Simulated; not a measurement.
# Angle-resolved view of trilayer T-PtSe2

Aim: the bands that angle-resolved photoemission would see on trilayer T-PtSe2, and the vacuum level.

Calculated with an electronic-structure code; DFT, PBEsol, plane-wave PAW, default files, scalar-relativistic, in the first sound run; inputs show where later runs differ.

The database entry behind the starting cell has ideal inner coordinates that were not refined, so it need not match the best structure at ambient conditions.

### Step 1. Starting point

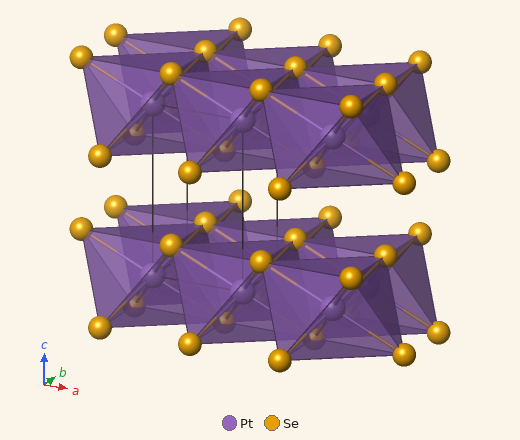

The starting structure, seen slightly off an axis (platinum purple, selenium orange). 2×1×1 cells are drawn. Some periodic images of atoms are drawn too.

### Step 2. The crystal that the slab is cut from

The crystal itself, as given and without relaxation, is the reference for what the surface changes.

Contents of input.yaml:

```yaml
crystal:
  lattice:
    - [3.724, 0.0, 0.0]
    - [-1.862, 3.2250786037, 0.0]
    - [0.0, 0.0, 5.062]
  atoms:
    - { symbol: Pt, position: [0.0, 0.0, 0.0] }
    - { symbol: Se, position: [0.6666666667, 0.3333333333, 0.75] }
    - { symbol: Se, position: [0.3333333333, 0.6666666667, 0.25] }
kpoints:
  mp_grid: { grid: [12, 12, 6] }
scf:
  occupations: { method: fermi_dirac, width: 0.02 }
  n_extra_bands: 12
hamiltonian:
  xc: pbesol
  pseudopotentials: { kind: paw }
output:
  forces: true
  stress: true
  efg: { contact_densities: true }
  dos:
    projected: true
    de: 0.05
    e_range: [-30, 12]
    nscf_kmesh: { grid: [12, 12, 8] }
```

On the command line:

```sh
dft run input.yaml --threads 4 --pin off --max-ram 12288MiB --backend cpu --events-out ev --progress --plain --runs-dir out
```

Numbers of over 12 decimals in the logs are rounded to 6 here.

Log:

```text
scf.n_extra_bands = 12 over 25 filled bands (N_el = 50.0): the run solves 37 bands
Pt: output.efg is read without spin–orbit coupling, which moves field gradients at and beside such atoms by some per cent and up to a factor of two; PAW files take it under magnetization.noncollinear and magnetization.spin_orbit
Engine: dft, aarch64-unknown-linux-gnu
Pseudopotentials: kind: paw
Pseudopotential: Pt, paw, valence charge 18, recommended cutoff 420 eV (normal), Pt.paw
Pseudopotential: Se, paw, valence charge 16, recommended cutoff 420 eV (normal), Se.paw
Functional definition: PBEsol
  exchange = pbesol_x
  correlation = pbesol_c
Crystal: 3 atoms, lattice volume = 60.796 Å³
Basis set: ecut = 420 eV, 1205 PW (Γ), exchange–correlation on 50×50×72 points (8 copies of the dense FFT grid, shifted against one another)
Bands: 37, of which v1, the nominal top of the filled ones, is band 25 counted from 1 (24 counted from 0)
Symmetry: 12 space group operations
Space group: P-3m1 (ITA 164), of the structure as read, at distance tolerance 3.9e-5 Å
k-points: 100 of 864
Non-local potential: Pt, projectors of the file, l = 0: 3, l = 1: 2, l = 2: 2, l = 3: 1
Non-local potential: Se, projectors of the file, l = 0: 2, l = 1: 2, l = 2: 3, l = 3: 1
PAW form: soft (Blöchl's): semilocal exchange-correlation on the pseudo side does not see the compensation charge
PAW frozen core: Pt, regenerated for the run's functional, and the local potential with it (the file was generated under x = pbe(κ = 0.804, μ = 0.219515), c = pbe(β = 0.066725))
PAW frozen core: Se, regenerated for the run's functional, and the local potential with it (the file was generated under x = pbe(κ = 0.804, μ = 0.219515), c = pbe(β = 0.066725))
PAW one-centre angular grid: Pt, 590 points (default); XC on 64 Gauss nodes
PAW one-centre angular grid: Se, 590 points (default); XC on 64 Gauss nodes
Initial density: superposition of atomic densities (neutral atoms: chi_scale 0, normalization atom), corrected by the library's trained network
Initial wavefunctions: pseudopotential atomic-orbital guess
Functional: x = pbesol(κ = 0.804, μ = 0.123457), c = pbesol(β = 0.046)
SCF iter   1: F=—  HF=-23233.451145 eV  |F-HF|=—  |Δ(HF+E_count)|=         —  Δρ=3.46e-3  dr2=6.73e-3  ethr=1.77e-3  ⟨swp⟩=6.0  Hψ=15777  notcnv=0  defer=23
preconditioner: auto → LDOS  [metal: Δε(μ)=0.047 eV  Ē_g=14.372 eV  σ=0.020 eV  W_gap=0.43  n_scr=22 (ndim 8)  ℏωp=22.3 eV  f_vac=0.035  D(μ)=0.88/eV (n_scr^D=2)  β→1.0]
SCF iter   2: F=—  HF=-23233.452028 eV  |F-HF|=—  |Δ(HF+E_count)|=   8.83e-4  Δρ=1.99e-3  dr2=3.01e-3  ethr=1.35e-5  ⟨swp⟩=2.0  Hψ=7588  notcnv=0  defer=512
SCF iter   3: F=—  HF=-23233.450528 eV  |F-HF|=—  |Δ(HF+E_count)|=   1.50e-3  Δρ=3.33e-4  dr2=9.20e-5  ethr=6.02e-6  ⟨swp⟩=2.0  Hψ=6276  notcnv=0  defer=512
SCF iter   4: F=—  HF=-23233.450511 eV  |F-HF|=—  |Δ(HF+E_count)|=   1.68e-5  Δρ=8.82e-5  dr2=4.95e-6  ethr=1.84e-7  ⟨swp⟩=3.0  Hψ=5375  notcnv=0  defer=512
SCF iter   5: F=—  HF=-23233.450513 eV  |F-HF|=—  |Δ(HF+E_count)|=   1.78e-6  Δρ=1.73e-5  dr2=1.45e-7  ethr=9.90e-9  ⟨swp⟩=2.0  Hψ=4277  notcnv=0  defer=512
SCF iter   6: F=-23233.450513 eV  HF=-23233.450513 eV  |F-HF|=1.60e-10  |Δ(HF+E_count)|=   1.25e-7  Δρ=5.08e-6  dr2=1.89e-8  ethr=2.00e-10  ⟨swp⟩=8.3  Hψ=18023  notcnv=0
SCF 1 converged in 6 iterations: F = -23233.450513 eV  dr2 = 1.89e-8
  greatest PAW one-centre occupation: 1.000 electrons in one spin orbital (limit 2), on the Pt atom at site 0 (counted from 0), in its partial waves of l = 0
NSCF: frozen V_eff on 131 k-points
SCF converged after 6 iterations
Free energy (F): -23233.450513 eV
Harris-Foulkes:  -23233.450513 eV  (|F-HF|=1.60e-10)
Internal energy: -23233.449275 eV  (E = F + TS)
E sigma→0 (E₀):  -23233.449894 eV
Entropy (-TS):   -0.001238 eV (-0.413 meV/atom)
Fermi energy:    13.219140 eV
--- Per-component energies (eV) ---
  E_band       = -966.402660
  E_kinetic    = 875.705966
  E_local      = -6799.617634  (includes V_loc(G=0)·N_el)
  E_nonlocal   = -980.919429
  E_hartree    = 3148.279755
  E_xc         = -467.708375
  E_vxc        = -499.575395  (∫ρ·V_xc dr)
  E_paw        = -13053.557075  (= ΣΔE_a)
  E_vpaw       = 141.442088  (= ΣTr[D̂ρ^β])
  E_aug_tail   = -0.001001  (compensation charges beyond the density's cutoff)
  E_ewald      = -5957.935364
  E_core_change = 2.303882  (= ΣΔE_core)
  E_smearing   = -0.001238  (= −TS)
  E_closure    = -0.000000  (closes the sum)
  Σ components = -23233.450513   (vs F -23233.450513, Δ=0.00e0)
--- Forces (eV/Å), atoms counted from 1 ---
  atom   1  Pt     0.00000000    -0.00000000     0.00000000
  atom   2  Se     0.00000000     0.00000000    -0.30287077
  atom   3  Se    -0.00000000     0.00000000     0.30287077
  max |Σ_I F_I| component: 1.16e-18 eV/Å
--- Stress (GPa, compression-positive) ---
        2.628165      -0.000000      -0.000000
        0.000000       2.628165       0.000000
       -0.000000       0.000000       1.144803
  P = ⅓ Tr σ = 2.1337 GPa (21.337 kbar)
--- PAW observables at the nuclei: V_zz in 10²¹ V/m², potentials from the cell's mean, atoms counted from 1 ---
  atom   1  Pt V_zz =    +9.027499   η = 0.0000   by run symmetry: allowed
            electrostatic potential = -16114.410528 V   contact ρ = 12069400.148928 e/Å³
  atom   2  Se V_zz =    -5.024186   η = 0.0000   by run symmetry: allowed
            electrostatic potential = -4714.705005 V   contact ρ = 262409.394613 e/Å³
  atom   3  Se V_zz =    -5.024186   η = 0.0000   by run symmetry: allowed
            electrostatic potential = -4714.705005 V   contact ρ = 262409.394613 e/Å³
--- Band table (eV; the first three rows and the last of 100) ---
  k-point 0: bands = [... 21 lower, 10.5849, 12.1030, 12.1030, 13.5809, 14.6315, 14.6315, 16.6642, 17.2620, ... 8 higher]
  k-point 1: bands = [... 21 lower, 10.5597, 11.9805, 11.9805, 12.9372, 14.8420, 14.8420, 16.8799, 17.9091, ... 8 higher]
  k-point 2: bands = [... 21 lower, 10.4175, 11.7653, 11.7653, 11.8835, 15.2632, 15.2632, 17.4647, 18.9515, ... 8 higher]
  k-point 99: bands = [... 21 lower, 8.9445, 9.4888, 10.6527, 10.6527, 15.1735, 15.1735, 19.6958, 20.3827, ... 8 higher]
```

Wall time 6.6 s (4 threads of Arm Neoverse V2, shared host); peak memory 0.59 GiB; 20 s of CPU time.

Reading the cycles: dr2 is the Hartree energy of the density residual (eV), the measure of convergence; HF is the Harris–Foulkes estimate of the energy, which meets the free energy F at convergence.

Numbers from this step:

| Item | Value |
| --- | --- |
| free energy | -23233.4505 eV |
| energy at zero smearing | -23233.4499 eV |
| smearing term TS | 0.001238 eV |
| Fermi energy | 13.22 eV |
| symmetry operations | 12 |
| pressure | 2.134 GPa |
| zero of energy | Fermi level |
| share of occupied states in no projected shell | 0.0093 of the occupied states in the window |
| DOS at the Fermi level | 0.2828 states/eV/cell |

Maxima picked by a test of local sharpness, so broad peaks and shoulders can be missing; peaks within 0.45 eV of a curve's cut are left out. Valence peaks, by row:

```csv
photon energy (eV),binding energy (eV),height (% of the maximum within 13 eV),main shell,its share (%)
21.2,6.1,84.94,Pt 5d,65.63
21.2,4.6,92.08,Pt 5d,75.02
21.2,3.45,100,Pt 5d,79.63
150,13.8,73.75,Se 4s,92.38
150,6.05,92.53,Pt 5d,50.66
150,4.6,95.8,Pt 5d,60.6
150,3.4,100,Pt 5d,66.14
150,2.1,78.42,Se 4p,58.81
1487,13.75,30.23,Se 4s,81.22
1487,6.05,79.71,Pt 5d,75.49
1487,4.55,90.66,Pt 5d,82.69
1487,3.45,100,Pt 5d,85.88
2984,13.8,34.02,Se 4s,83.08
2984,6.05,78.18,Pt 5d,78.61
2984,4.55,90.16,Pt 5d,84.93
2984,3.45,100,Pt 5d,87.71
9252,13.8,60.63,Se 4s,89.59
9252,6.05,78.18,Pt 5d,77.11
9252,4.55,90.12,Pt 5d,83.34
9252,3.45,100,Pt 5d,86.03
```

Recipe: projected DOS times atomic cross section and asymmetry factor (linear light, 54.7° from the polarisation), occupied states only, Fermi edge at 300 K, a Lorentzian width of 0.2 eV growing by 0.08 eV per eV of binding energy, and a resolution of 0.45 eV. Curves are cut 10 eV under the photon energy, above any shell that the free atom's threshold puts out of reach, or at the lower edge of the window: 11.2 eV at 21.2 eV, 17.2 eV at 150 eV, 17.2 eV at 1486.7 eV, 17.2 eV at 2984.3 eV and 17.2 eV at 9251.7 eV. Matrix elements of the solid and inelastic losses aren't modelled, nor non-dipole terms, which matter above 3 keV.

Share of each shell in the spectrum's area (%), by photon energy:

```csv
shell,21.2 eV,150 eV,1486.7 eV,2984.3 eV,9251.7 eV
Pt 6s,0.1,0.9,0.7,1.0,2.5
Pt 5d,64.1,37.5,65.6,67.0,58.2
Se 4s,0.0,27.9,13.7,15.8,26.8
Se 4p,35.7,33.7,19.9,16.1,12.3
```

The DOS rests on a finite mesh, so a small value at the Fermi level is uncertain. At the Fermi level the DOS is 0.28 states/eV a cell, and on the broadened curves Se 4p holds 70 % of the total there.

### Step 3. Relaxing the atoms

System of this step: PtSe2. The cell holds 9 atoms: 6 Se and 3 Pt. Cell: a = 3.724 Å, b = 3.724 Å, c = 27.655 Å, α = 90.0°, β = 90.0°, γ = 120.0°. It derives from PtSe2. How the cell was made: sheets cut from a layered crystal; 3 sheets. Regions: L1, 1 atom (1 Se); L2, 1 atom (1 Pt); L3, 1 atom (1 Se); mid, 3 atoms (2 Se and 1 Pt); rest, 3 atoms (2 Se and 1 Pt). Vacuum lies along c.

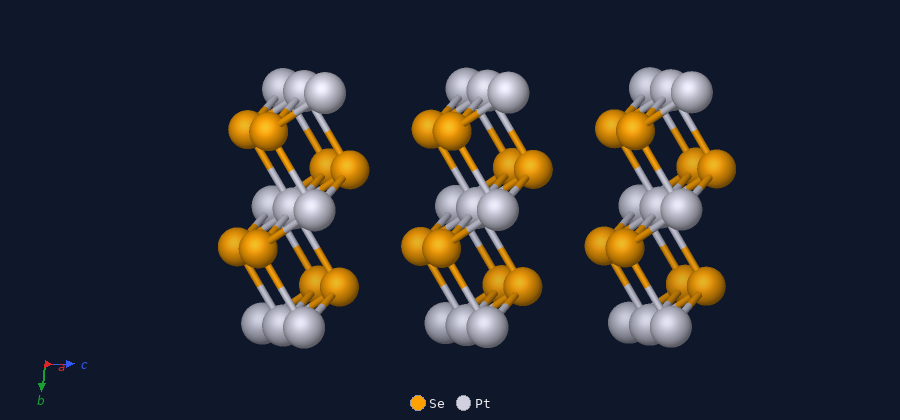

The cell of this step (selenium orange, platinum light grey). 2×2×1 cells are drawn. Some periodic images of atoms are drawn too.

The cut or typed positions aren't at rest, and spectra shift with geometry, so the relaxation comes first. A dispersion term is on, which sets the spacing of the sheets.

Contents of input.yaml:

```yaml
crystal:
  lattice:
    - [3.724, 0.0, 0.0]
    - [-1.862, 3.225078604, 0.0]
    - [0.0, 0.0, 27.655]
  atoms:
    - { symbol: Se, position: [0.333333333, 0.666666667, 0.728801302] }
    - { symbol: Pt, position: [0.0, 0.0, 0.683041041] }
    - { symbol: Se, position: [0.666666667, 0.333333333, 0.637280781] }
    - { symbol: Se, position: [0.333333333, 0.666666667, 0.54576026] }
    - { symbol: Pt, position: [0.0, 0.0, 0.5] }
    - { symbol: Se, position: [0.666666667, 0.333333333, 0.45423974] }
    - { symbol: Se, position: [0.333333333, 0.666666667, 0.362719219] }
    - { symbol: Pt, position: [0.0, 0.0, 0.316958959] }
    - { symbol: Se, position: [0.666666667, 0.333333333, 0.271198698] }
kpoints:
  mp_grid: { grid: [6, 6, 1] }
scf:
  occupations: { method: fermi_dirac, width: 0.02 }
  n_extra_bands: 9
hamiltonian:
  xc: pbesol
  pseudopotentials: { kind: paw }
  dispersion: d3bj
output:
  forces: true
  write_potential: true
  volumetric_format: []
relax:
  f_tol: 0.03
  max_steps: 45
```

Log:

```text
[...]
Crystal: 9 atoms, lattice volume = 332.142 Å³
Basis set: ecut = 420 eV, 6537 PW (Γ), exchange–correlation on 50×50×384 points (8 copies of the dense FFT grid, shifted against one another)
Bands: 84, of which v1, the nominal top of the filled ones, is band 75 counted from 1 (74 counted from 0)
Symmetry: 12 space group operations
[...]
k-points: 7 of 36
[...]
SCF iter   1: F=—  HF=-69703.457213 eV  |F-HF|=—  |Δ(HF+E_count)|=         —  Δρ=2.99e-3  dr2=3.94e-2  ethr=1.77e-3  ⟨swp⟩=8.1  Hψ=2313  notcnv=0
[...]
SCF iter   6: F=-69703.447948 eV  HF=-69703.447943 eV  |F-HF|=4.71e-6  |Δ(HF+E_count)|=   2.18e-5  Δρ=5.11e-5  dr2=1.22e-5  ethr=1.50e-8  ⟨swp⟩=12.1  Hψ=5874  notcnv=0
SCF 1 converged in 6 iterations: F = -69703.447948 eV  dr2 = 1.22e-5
[...]
relax step   1: F+E_penalty+E_count = -69703.44794819 eV  Δ(F+E_penalty+E_count) = +0.000e0 eV  max|allowed force component| = 3.014e-1 eV/Å  Δτ_max = 0.0000 Å  (6 SCF iters, dr2 threshold 2.25e-5 eV, accepted)
[...]
iter 1 solved again at ethr=2.04e-4 eV; its pass at ethr=3.10e-3 eV (dr2=3.05e-1 eV) is discarded
[...]
SCF iter   7: F=-69703.533673 eV  HF=-69703.533673 eV  |F-HF|=5.70e-8  |Δ(HF+E_count)|=   3.44e-7  Δρ=8.45e-6  dr2=4.40e-7  ethr=3.79e-9  ⟨swp⟩=11.7  Hψ=5452  notcnv=0
SCF 2 converged in 7 iterations: F = -69703.533673 eV  dr2 = 4.40e-7
relax step   2: F+E_penalty+E_count = -69703.53367301 eV  Δ(F+E_penalty+E_count) = -8.572e-2 eV  max|allowed force component| = 2.785e-1 eV/Å  Δτ_max = 0.1938 Å  (7 SCF iters, dr2 threshold 5.68e-6 eV, accepted)
SCF iter   1: F=—  HF=-69703.637545 eV  |F-HF|=—  |Δ(HF+E_count)|=         —  Δρ=1.93e-2  dr2=2.84e-1  ethr=2.11e-3  ⟨swp⟩=5.6  Hψ=1488  notcnv=0
[...]
SCF iter   7: F=-69703.591832 eV  HF=-69703.591833 eV  |F-HF|=1.06e-6  |Δ(HF+E_count)|=   1.73e-7  Δρ=1.42e-5  dr2=2.66e-6  ethr=3.23e-9  ⟨swp⟩=11.9  Hψ=5504  notcnv=0
SCF 3 converged in 7 iterations: F = -69703.591832 eV  dr2 = 2.66e-6
[...]
relax step   3: F+E_penalty+E_count = -69703.59183214 eV  Δ(F+E_penalty+E_count) = -5.816e-2 eV  max|allowed force component| = 1.054e-1 eV/Å  Δτ_max = 0.1901 Å  (7 SCF iters, dr2 threshold 4.85e-6 eV, accepted)
[...]
relax step   4: F+E_penalty+E_count = -69703.59419977 eV  Δ(F+E_penalty+E_count) = -2.368e-3 eV  max|allowed force component| = 7.781e-3 eV/Å  Δτ_max = 0.0386 Å  (6 SCF iters, dr2 threshold 1.59e-6 eV, accepted)
[...]
SCF iter   3: F=-69703.594200 eV  HF=-69703.594200 eV  |F-HF|=1.06e-8  |Δ(HF+E_count)|=   1.02e-7  Δρ=7.33e-7  dr2=3.18e-9  ethr=6.67e-11  ⟨swp⟩=8.0  Hψ=4385  notcnv=0
SCF 5 converged in 3 iterations: F = -69703.594200 eV  dr2 = 3.18e-9
relax step   5: F+E_penalty+E_count = -69703.59419994 eV  Δ(F+E_penalty+E_count) = -1.708e-7 eV  max|allowed force component| = 7.762e-3 eV/Å  Δτ_max = 0.0000 Å  (3 SCF iters, accepted)
NSCF: frozen V_eff on 7 k-points
the band table was solved once a step of the walk had ended and its energy, with any forces and stress, was formed, with the checks that follow a solve (2721 applications of the Hamiltonian). They found nothing against the state; the energy, forces and stress were not computed again (output.eigenvalues in the input reference)
WARN: The output density's exchange-correlation potential varies sharply where the density is thin. Do not read a vacuum level from v_tot or v_xc, or from such a field of the output density. On a cell that repeats whose density bears no net charge and no dipole along the vacuum's axis use v_es (v_loc + v_h of the components); under efield.dipole_correction with no amplitude use v_es + v_field, which holds any externa [...]
SCF converged after 3 iterations
Free energy (F): -69703.594200 eV
[...]
Internal energy: -69703.590814 eV  (E = F + TS)
E sigma→0 (E₀):  -69703.592507 eV
Entropy (-TS):   -0.003386 eV (-0.376 meV/atom)
Fermi energy:    5.226776 eV
[...]
--- Forces (eV/Å), atoms counted from 1 ---
  atom   1  Se    -0.00000000    -0.00000000     0.00383454
  atom   2  Pt     0.00000000     0.00000000    -0.00571124
  atom   3  Se     0.00000000     0.00000000     0.00776180
  atom   4  Se    -0.00000000    -0.00000000     0.00086571
  atom   5  Pt     0.00000000     0.00000000     0.00000000
  atom   6  Se     0.00000000     0.00000000    -0.00086571
  atom   7  Se    -0.00000000    -0.00000000    -0.00776180
  atom   8  Pt     0.00000000    -0.00000000     0.00571124
  atom   9  Se     0.00000000     0.00000000    -0.00383454
  max |Σ_I F_I| component: 1.16e-18 eV/Å
--- Band table (eV; the first three rows and the last of 7) ---
  k-point 0: bands = [... 71 lower, 4.0326, 4.0326, 4.1571, 5.3256, 6.3554, 6.3554, 6.9767, 6.9767, ... 5 higher]
  k-point 1: bands = [... 71 lower, 3.8007, 4.0212, 4.2988, 4.9489, 5.9251, 5.9605, 5.9818, 6.6154, ... 5 higher]
  k-point 2: bands = [... 71 lower, 2.9793, 3.2882, 3.5238, 4.3021, 5.3041, 5.8583, 6.0123, 6.6557, ... 5 higher]
  k-point 6: bands = [... 71 lower, 2.9049, 2.9049, 3.2702, 3.2702, 5.2541, 5.2541, 6.1632, 6.1632, ... 5 higher]
--- Relaxed structure (5 steps of the walk, 5 accepted, 0 SCFs on fresh bases) ---
  F+E_penalty+E_count = -69703.59419994 eV   max|allowed force component| = 7.762e-3 eV/Å
  atoms:
    - { symbol: Se, position: [0.333333, 0.666667, 0.715964] }
    - { symbol: Pt, position: [-1.6996634839001052e-17, 0, 0.669187] }
    - { symbol: Se, position: [0.666667, 0.333333, 0.623641] }
    - { symbol: Se, position: [0.333333, 0.666667, 0.545705] }
    - { symbol: Pt, position: [0, 0, 0.5] }
    - { symbol: Se, position: [0.666667, 0.333333, 0.454295] }
    - { symbol: Se, position: [0.333333, 0.666667, 0.376359] }
    - { symbol: Pt, position: [1.6996634839000805e-17, 0, 0.330813] }
    - { symbol: Se, position: [0.666667, 0.333333, 0.284036] }
```

Run time: 11 s. Hardware: 4 threads; peak memory 1 GiB; 44 s of CPU time.

Step by step:

```csv
step,energy less that of the first step (eV),largest force component (eV/Å)
1,0.0000,0.3014
2,-0.0857,0.2785
3,-0.1439,0.1054
4,-0.1463,0.0078
5,-0.1463,0.0078
```

The run keeps the 12 symmetry operations that it works with, so distortions that break them were not tested.

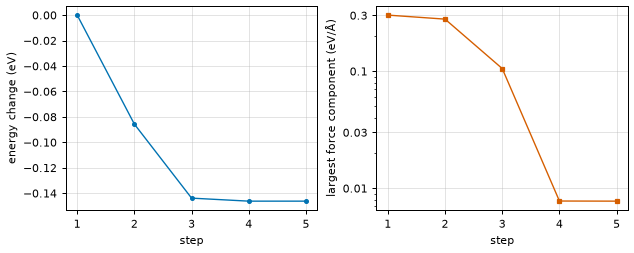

Energy and largest force along the relaxation.

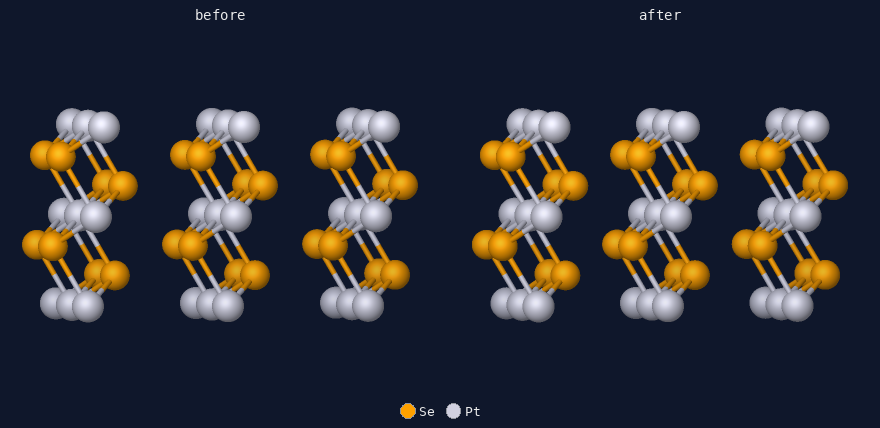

Before and after, at one scale.

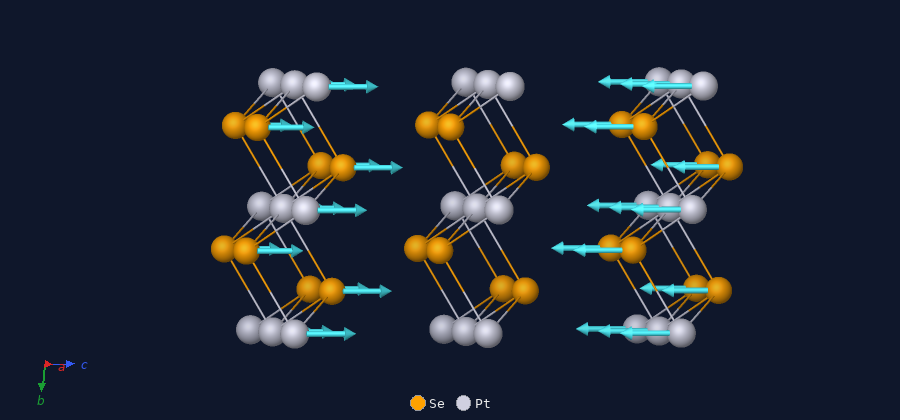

Displacements in the relaxation, exaggerated; the longest in the cell stands for 0.38 Å. 2×2×1 cells are drawn. Some periodic images of atoms are drawn too.

The atoms that moved most (Å):

```csv
atom,dx,dy,dz,length
Pt8,0.000,0.000,0.383,0.383
Pt2,0.000,0.000,-0.383,0.383
Se3,0.000,0.000,-0.377,0.377
Se7,0.000,0.000,0.377,0.377
Se9,0.000,0.000,0.355,0.355
Se1,0.000,0.000,-0.355,0.355
```

Numbers from this step:

| Property | Result |
| --- | --- |
| free energy | -69703.5942 eV |
| energy at zero smearing | -69703.5925 eV |
| smearing term TS | 0.003386 eV |
| Fermi energy | 5.227 eV |
| work function, upper face | 4.614 eV |
| work function, lower face | 4.614 eV |

The relaxation ends 16 meV an atom lower, with a largest force component of 0.0078 eV/Å.

(Part 1 of 3 ends here.)

[Logs are printed without paths, hosts, clocks, repeated set-up lines and the standing remarks that a program may print on its own settings, such as how far it seeks lower states.]

[Hosts, paths, dates, database ids (printed as entryN), source tags and the programs' standing remarks are cut or masked in the printed files.]

[Maps of the electrostatic potential energy from the program leave out the sawtooth potential of an applied field or a dipole correction, so their vacuum need not be flat; work functions include it.]
